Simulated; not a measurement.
# CuCl (Nantokite): a many-body input that goes wrong, and its mend

A first try at the G0W0 gap of CuCl (Nantokite), what the program said, and an input that works.

Program: an electronic-structure code. Level of theory: G0W0 on PBE, plane waves, PAW; PAW set soft_1. Results are calculated unless marked as measured.

The database entry behind the starting cell differs from later determinations by our own check (0.1 to 0.3 % short, probably kX units), so it need not match the best structure at ambient conditions.

In doubt: one-shot GW on d or f shells is unsure, so the values of those runs are not to be relied on.

### Step 1. Set-up

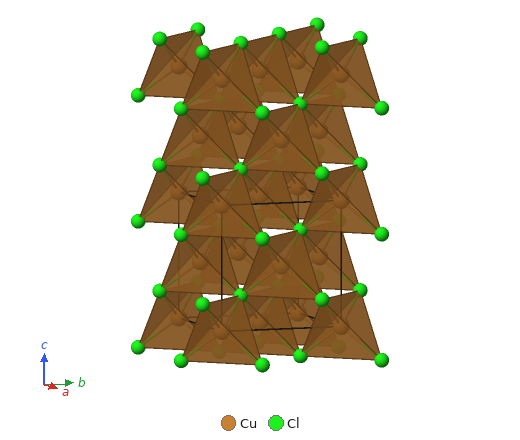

Start, viewed slightly off an axis; copper orange, chlorine green. 1×1×2 cells are drawn. This picture shows the conventional cell, with its axes. Some periodic images of atoms are drawn too.

The cell and positions come from the Crystallography Open Database and are kept as given unless a step says otherwise.

### Step 2. First try

input.yaml reads:

```yaml
crystal:
  lattice:
    - [0.0, 2.70285, 2.70285]
    - [2.70285, 0.0, 2.70285]
    - [2.70285, 2.70285, 0.0]
  atoms:
    - { symbol: Cu, position: [0.0, 0.0, 0.0] }
    - { symbol: Cl, position: [0.25, 0.25, 0.25] }
kpoints:
  mp_grid: { grid: [4, 4, 4] }
hamiltonian:
  xc: pbe
  pseudopotentials: { kind: paw, paw: { folder: soft_1 } }
scf:
  occupations: { method: fixed }
gw:
  n_empty_bands: 64
  ecut_chi: 10
  qp_bands: [v2, c2]
  qp_kpoints: band_edges
  screening: { model: contour_deformation }
```

Command:

```
$ dft run input.yaml --threads 3 --pin off --max-ram 92160MiB --backend cuda --events-out ev --progress --plain --runs-dir out --devices 1 --max-vram 13GiB
```

Numbers of over 12 decimals in the logs are rounded to 6 here.

The program printed:

```text
GPUs: using 1 of 1 available (devices: 1).
Engine: dft, x86_64-unknown-linux-gnu
Pseudopotentials: kind: paw
Pseudopotential: Cu, paw, valence charge 19, recommended cutoff 420 eV (normal), soft_1/Cu.paw
Pseudopotential: Cl, paw, valence charge 7, recommended cutoff 420 eV (normal), soft_1/Cl.paw
Functional definition: PBE
  parameter kappa = 0.804
  parameter beta = 0.066725
  exchange = pbe_x(kappa = kappa, mu = beta*pi^2/3)
  correlation = pbe_c(beta = beta)
device memory: the entry about to start is reckoned to put 0.8 GiB on a device that reports 46.7 GiB free (of which the cap on the GPU budget leaves the run 13.0 GiB)
GPU FFT provider: cuFFT
GPU libraries: cuBLAS 13.8.2, cuFFT 12.4.0, cuSOLVER 12.3.4
Crystal: 2 atoms, lattice volume = 39.491 Å³
Basis set: ecut = 420 eV, 749 PW (Γ)
Bands: 17, of which v1, the nominal top of the filled ones, is band 13 counted from 1 (12 counted from 0)
Symmetry: 24 space group operations
Space group: F-43m (ITA 216), of the structure as read, at distance tolerance 3.4e-5 Å
k-points: 8 of 64 (time reversal used)
Non-local potential: Cu, projectors of the file, l = 0: 3, l = 1: 2, l = 2: 3, l = 3: 1
Non-local potential: Cl, projectors of the file, l = 0: 2, l = 1: 2, l = 2: 1
PAW form: soft (Blöchl's): semilocal exchange-correlation on the pseudo side does not see the compensation charge
PAW one-centre angular grid: Cu, 590 points (default); XC on 64 Gauss nodes
PAW one-centre angular grid: Cl, 110 points (default); XC on 64 Gauss nodes
Initial density: superposition of atomic densities (chi_scale 0.1, normalization cell, long waves kept (reshape's long-wave potential 0.00 eV rms))
Initial wavefunctions: pseudopotential atomic-orbital guess
GPU buffer pool allocated for 19683 grid points (all kernels)
GPU transforms: local potential and band sums: pruned to the plane-wave sphere, on 25×25×25
Functional: x = pbe(κ = 0.804, μ = 0.219515), c = pbe(β = 0.066725)
SCF iter   1: F=—  HF=-7706.272057 eV  |F-HF|=—  |Δ(HF+E_count)|=         —  Δρ=1.01e-1  dr2=3.35e0  ethr=3.10e-3  ⟨swp⟩=4.8  Hψ=605  notcnv=0  defer=14
preconditioner: auto → none  [insulator: Δε(μ)=1.816 eV  Ē_g=11.491 eV  n_scr=14 (ndim 8)  ℏωp=25.1 eV  f_vac=0.098  ε∞_Penn≈5.8]
SCF iter   2: F=—  HF=-7706.564403 eV  |F-HF|=—  |Δ(HF+E_count)|=   2.92e-1  Δρ=1.66e-1  dr2=6.39e0  ethr=3.10e-3  ⟨swp⟩=3.9  Hψ=382  notcnv=0  defer=11
SCF iter   3: F=—  HF=-7705.430945 eV  |F-HF|=—  |Δ(HF+E_count)|=    1.13e0  Δρ=3.05e-2  dr2=1.41e-1  ethr=3.10e-3  ⟨swp⟩=3.0  Hψ=322  notcnv=0  defer=14
SCF iter   4: F=—  HF=-7705.420835 eV  |F-HF|=—  |Δ(HF+E_count)|=   1.01e-2  Δρ=2.09e-2  dr2=8.21e-2  ethr=5.44e-4  ⟨swp⟩=2.0  Hψ=255  notcnv=0  defer=14
SCF iter   5: F=—  HF=-7705.422524 eV  |F-HF|=—  |Δ(HF+E_count)|=   1.69e-3  Δρ=1.18e-2  dr2=2.75e-2  ethr=3.16e-4  ⟨swp⟩=3.0  Hψ=188  notcnv=0  defer=14
SCF iter   6: F=—  HF=-7705.424685 eV  |F-HF|=—  |Δ(HF+E_count)|=   2.16e-3  Δρ=2.18e-3  dr2=1.21e-3  ethr=1.06e-4  ⟨swp⟩=2.0  Hψ=188  notcnv=0  defer=14
SCF iter   7: F=—  HF=-7705.424508 eV  |F-HF|=—  |Δ(HF+E_count)|=   1.77e-4  Δρ=8.27e-4  dr2=1.91e-4  ethr=4.65e-6  ⟨swp⟩=2.0  Hψ=155  notcnv=0  defer=12
SCF iter   8: F=—  HF=-7705.424480 eV  |F-HF|=—  |Δ(HF+E_count)|=   2.78e-5  Δρ=2.61e-4  dr2=1.87e-5  ethr=7.33e-7  ⟨swp⟩=2.1  Hψ=176  notcnv=0
SCF iter   9: F=—  HF=-7705.424478 eV  |F-HF|=—  |Δ(HF+E_count)|=   2.78e-6  Δρ=2.73e-5  dr2=1.99e-7  ethr=7.21e-8  ⟨swp⟩=2.1  Hψ=172  notcnv=0
SCF iter  10: F=-7705.424478 eV  HF=-7705.424478 eV  |F-HF|=9.65e-9  |Δ(HF+E_count)|=   3.15e-8  Δρ=6.78e-6  dr2=1.32e-8  ethr=3.85e-10  ⟨swp⟩=4.8  Hψ=539  notcnv=0
SCF 1 converged in 10 iterations: F = -7705.424478 eV  dr2 = 1.32e-8
[...]
device memory: the entry about to start is reckoned to put 1.3 GiB on a device that reports 43.5 GiB free (of which the cap on the GPU budget leaves the run 13.0 GiB)
NSCF: frozen V_eff on 8 k-points
[...]
Fermi energy:    7.305731 eV
--- Per-component energies (eV) ---
  E_band       = -520.668779
  E_kinetic    = 412.718632
  E_local      = -6313.606868  (includes V_loc(G=0)·N_el)
  E_nonlocal   = 938.418259
  E_hartree    = 2704.034871
  E_xc         = -173.913407
  E_vxc        = -202.239061  (∫ρ·V_xc dr)
  E_paw        = -2485.277259  (= ΣΔE_a)
  E_vpaw       = -764.041377  (= ΣTr[D̂ρ^β])
  E_aug_tail   = 0.001131  (compensation charges beyond the density's cutoff)
  E_ewald      = -2787.799838
  E_smearing   = -0.000000  (= −TS)
  E_closure    = 0.000000  (closes the sum)
  Σ components = -7705.424478   (vs F -7705.424478, Δ=0.00e0)
--- Band table (eV; the first three rows and the last of 8) ---
  k-point 0: bands = [... 9 lower, 5.8076, 7.3057, 7.3057, 7.3057, 7.8418, 13.9456, 13.9456, 13.9456]
  k-point 1: bands = [... 9 lower, 5.7994, 6.4631, 7.0485, 7.0485, 9.5018, 13.3109, 14.4479, 14.4479]
  k-point 2: bands = [... 9 lower, 5.8800, 5.9350, 6.7389, 6.7389, 10.1842, 14.1113, 14.3788, 14.3788]
  k-point 7: bands = [... 9 lower, 5.7157, 5.9832, 6.1833, 6.5155, 12.3384, 12.5049, 14.6935, 15.0740]
--- G₀W₀: contour deformation, 8 samples at zero and on the imaginary axis and 2 off it, 64 q-points, 64 empty bands' worth ---
  eigenvalues of the whole cell's RPA ε∞ on this k-mesh (on a slab, of 1 + 4πα/V) = 13.6229, 13.6229, 13.6229; static W/v taken at q = 0 is 0.073406
  bands read: the sum over 77 bands ends inside a degenerate multiplet in 2 slots, whose members it reads at an even weight; the widest, k=1: bands 77 to 78 (counted from 1) at 1/2 each
  gw.qp_kpoints: band_edges: 7 of 8 stored k-points solved, in 1 pass; an edge of the gap read off the rows below is read off those points alone
    valence top: of the k-points left out ik 4 came nearest to being solved in a further pass, in band 12 (counted from 1, as in the quasiparticle table): it holds the edge there only if its correction is more favourable than any solved in that band by at least 0.834 eV; those differ by 0.538 eV
    conduction bottom: of the k-points left out ik 4 came nearest to being solved in a further pass, in band 14 (counted from 1, as in the quasiparticle table): it holds the edge there only if its correction is more favourable than any solved in that band by at least 2.971 eV; those differ by 1.602 eV
  `?` marks the rows in doubt; gw_qp.tsv's column doubts and the gw_qp event give each row's grounds
    ik  band        ε_KS         Σx   Σc(E_QP)       V_xc       Z   E_QP_lin       E_QP  E_QP is
     0    12      7.3057   -42.0782     4.6516   -34.2107  0.6854     4.5672     4.0897  root ?
     0    13      7.3057   -42.0782     4.6516   -34.2107  0.6854     4.5672     4.0897  root ?
     0    14      7.8418    -7.2825    -3.8914   -11.7566  0.7075     8.5852     8.4246  root ?
     0    15     13.9456    -6.4766    -3.6562   -11.7871  0.6947    15.1132    15.5998  root ?
     1    12      7.0485   -42.3346     4.8548   -34.1875  0.6821     4.2174     3.7562  root ?
     1    13      7.0485   -42.3346     4.8548   -34.1875  0.6821     4.2174     3.7562  root ?
     1    14      9.5018    -7.9441    -4.1023   -12.6924  0.7030    10.3840    10.1478  root ?
     1    15     13.3109    -7.1870    -4.4076   -12.2520  0.6921    14.2177    13.9683  root ?
     2    12      6.7389   -41.9658     5.0391   -33.6267  0.6783     3.8763     3.4388  root ?
     2    13      6.7389   -41.9658     5.0391   -33.6267  0.6783     3.8763     3.4388  root ?
     2    14     10.1842    -7.8309    -4.2163   -12.7326  0.7031    11.1739    10.8696  root ?
     2    15     14.1113    -8.1143    -4.6349   -13.2252  0.6784    14.6821    14.5874  root
     3    12      6.7012   -42.8922     5.1662   -34.3313  0.6764     3.7347     3.3064  root ?
     3    13      6.7012   -42.8922     5.1662   -34.3313  0.6764     3.7347     3.3064  root ?
     3    14     10.1219    -8.6217    -3.9793   -13.1787  0.6994    10.8550    10.6996  root ?
[...]
5    15     13.1791    -8.5786    -4.0392   -13.0489  0.6916    13.6777    13.6101  root
[...]
6    13      6.1970   -44.2736     5.7270   -34.9628  0.6671     2.9918     2.6131  root ?
     6    14     10.7227   -10.8568    -3.3366   -14.2677  0.7034    10.7979    10.7971  root
     6    15     11.7412   -10.8976    -4.1773   -15.7530  0.6982    12.7095    12.4193  root ?
     7    12      6.1833   -46.1823     5.9789   -36.4493  0.6652     2.7893     2.4292  root ?
     7    13      6.5155   -44.6481     5.4953   -35.5554  0.6739     3.3181     2.9180  root ?
     7    14     12.3384   -10.5477    -3.6850   -14.4885  0.6969    12.6102    12.5942  root
     7    15     12.5049    -9.6989    -3.9764   -15.6656  0.6873    14.0265    14.4953  root ?
[key lines of the parts left out:]
SCF converged after 10 iterations
Free energy (F): -7705.424478 eV
```

The job ended after 14 s (1 × NVIDIA H100 80GB HBM3 (shared by 6 runs) with 3 threads of AMD EPYC 7R13 (Zen 3), shared host; peak memory 0.99 GiB; 5.2 s of CPU time).

In the SCF lines HF is the Harris–Foulkes energy and dr2 the Hartree energy of the density residual, in eV; the loop may stop once dr2 is under the threshold and the program's other checks hold. Hψ counts applications of the Hamiltonian.

Q: What is the fault?

The run ended normally, though the input holds a fault or crude settings.

The fault: screening cutoff of 10 eV. Nearly all local fields and short-range correlation are left out.

It printed a gap of 4.33 eV, which is an artefact of the settings.

### Step 3. A better input

G0W0 replaces the xc potential by the self-energy, built once from these orbitals. Only a window of levels is corrected, while the sums run over the empty bands that the input names. This step takes PAW set soft_1 files.

input.yaml, as its differences from that of step 2:

```diff
@@ -9,3 +9,3 @@
 kpoints:
-  mp_grid: { grid: [4, 4, 4] }
+  mp_grid: { grid: [6, 6, 6] }
 hamiltonian:
@@ -16,4 +16,4 @@
 gw:
-  n_empty_bands: 64
-  ecut_chi: 10
+  n_empty_bands: 117
+  ecut_chi: 120
   qp_bands: [v2, c2]
```

The program printed:

```text
GPUs: using 1 of 1 available (devices: 1).
[...]
GPU FFT provider: cuFFT
GPU libraries: cuBLAS 13.8.2, cuFFT 12.4.0, cuSOLVER 12.3.4
Crystal: 2 atoms, lattice volume = 39.491 Å³
Basis set: ecut = 420 eV, 749 PW (Γ)
Bands: 17, of which v1, the nominal top of the filled ones, is band 13 counted from 1 (12 counted from 0)
[... 1 set-up line as in the run before ...]
[...]
k-points: 16 of 216 (time reversal used)
[...]
GPU buffer pool allocated for 19683 grid points (all kernels)
[...]
SCF iter   1: F=—  HF=-7706.286387 eV  |F-HF|=—  |Δ(HF+E_count)|=         —  Δρ=1.01e-1  dr2=3.36e0  ethr=3.10e-3  ⟨swp⟩=4.9  Hψ=1210  notcnv=0  defer=28
[...]
SCF iter   9: F=-7705.437389 eV  HF=-7705.437389 eV  |F-HF|=1.09e-8  |Δ(HF+E_count)|=   1.71e-8  Δρ=4.96e-6  dr2=7.57e-9  ethr=3.85e-10  ⟨swp⟩=4.9  Hψ=1091  notcnv=0
SCF 1 converged in 9 iterations: F = -7705.437389 eV  dr2 = 7.57e-9
[...]
2    13      6.8952   -42.2440     7.3414   -34.0259  0.6393     6.1774     6.0185  root ?
[...]
2    15     13.5006    -7.6557    -4.6928   -12.7068  0.6996    13.8949    13.8589  root
[...]
3    15     14.1030    -8.1202    -4.8151   -13.2279  0.6861    14.4121    14.3955  root
[...]
4    14      9.1903    -9.3505    -3.8669   -13.5203  0.7229     9.5150     9.4931  root
[...]
7    15     13.3127    -8.5329    -4.2264   -13.0704  0.7053    13.6461    13.6239  root
[...]
9    14     10.6775    -8.8692    -3.8726   -13.0213  0.7195    10.9744    10.9570  root
     9    15     11.8519    -9.3425    -4.2050   -14.3501  0.7122    12.4734    12.6545  root ?
    12    12      6.1874   -44.2505     8.4021   -34.9663  0.6155     5.4483     5.3053  root ?
    12    13      6.1874   -44.2505     8.4021   -34.9663  0.6155     5.4483     5.3053  root ?
    12    14     10.7171   -10.8876    -3.1496   -14.2602  0.7232    10.9495    10.9400  root
    12    15     11.7349   -10.9217    -4.0065   -15.7500  0.7090    12.3752    12.5568  root ?
[key lines of the parts left out:]
SCF converged after 9 iterations
Free energy (F): -7705.437389 eV
Fermi energy:    7.295046 eV
```

Run time: 18 s. Hardware: 1 × NVIDIA H100 80GB HBM3 (shared by 6 runs) with 3 threads; peak memory 1.1 GiB; 17 s of CPU time.

Numbers from this step:

```
bands summed                                 : 130
RPA ε∞ on this mesh (eigenvalues)            : 7.183, 7.183, 7.183
plane waves in the screening matrix          : 113
q-points in the mesh                         : 216
G0W0 gap on the mesh                         : 1.657 eV
k of the valence top                         : 0, 0, 0
k of the conduction bottom                   : 0, 0, 0
starting gap on the mesh                     : 0.5408 eV
Z at the valence top                         : 0.6478
Z at the conduction bottom                   : 0.7341
least direct G0W0 gap on the computed points : 1.657 eV
```

The gap on the mesh goes from 0.54 eV to 1.66 eV, a correction of +1.12 eV. The program marks an edge row as in doubt. Between the two edge states, bare exchange in place of the xc potential would open the gap by 12.10 eV, and correlation takes back 10.98 eV.

### Step 4. Outcome

| Item | Value |
| --- | --- |
| first try | converged after 14 s |
| better run | G0W0 gap on the mesh 1.66 eV (6×6×6 mesh, 117 empty bands, screening to 120 eV, PAW set soft_1 files) |

In words: The second run differs in: mesh, empty bands and screening cutoff (eV). Bands and cutoff are finite, so the gap is not at the basis limit. The miss can reach some tenths of an eV and take either sign; the mesh is an error of its own. The 6×6×6 mesh is coarse for this cell (its supercell is 23 Å along the shortest edge). The RPA ε∞ on it, from the PBE start, is 7.18; such meshes misread the long-range screening, most where the gap is narrow. A d shell, filled or nearly so, lies near the gap. One-shot GW converges very slowly in bands there, not always from below, and on a semilocal start the gap tends to come out low; starts rich in exact exchange can overshoot instead. The program marks a band-edge row as in doubt, so the gap is less sure than its digits.

[Paths, hosts, dates, memory and timing lines, banners, echoed tables and standing remarks are left out of the program output.]

[Logs are printed without paths, hosts, clocks, repeated set-up lines and the standing remarks that a program may print on its own settings, such as how far it seeks lower states.]

[Runs of the session that timed out or met a known fault of the program may be left out.]

[Cells called generated may have been cut or substituted from an entry of the Crystallography Open Database or the Materials Project.]

[Hosts, paths, dates, database ids (printed as entryN), source tags and the programs' standing remarks are cut or masked in the printed files.]
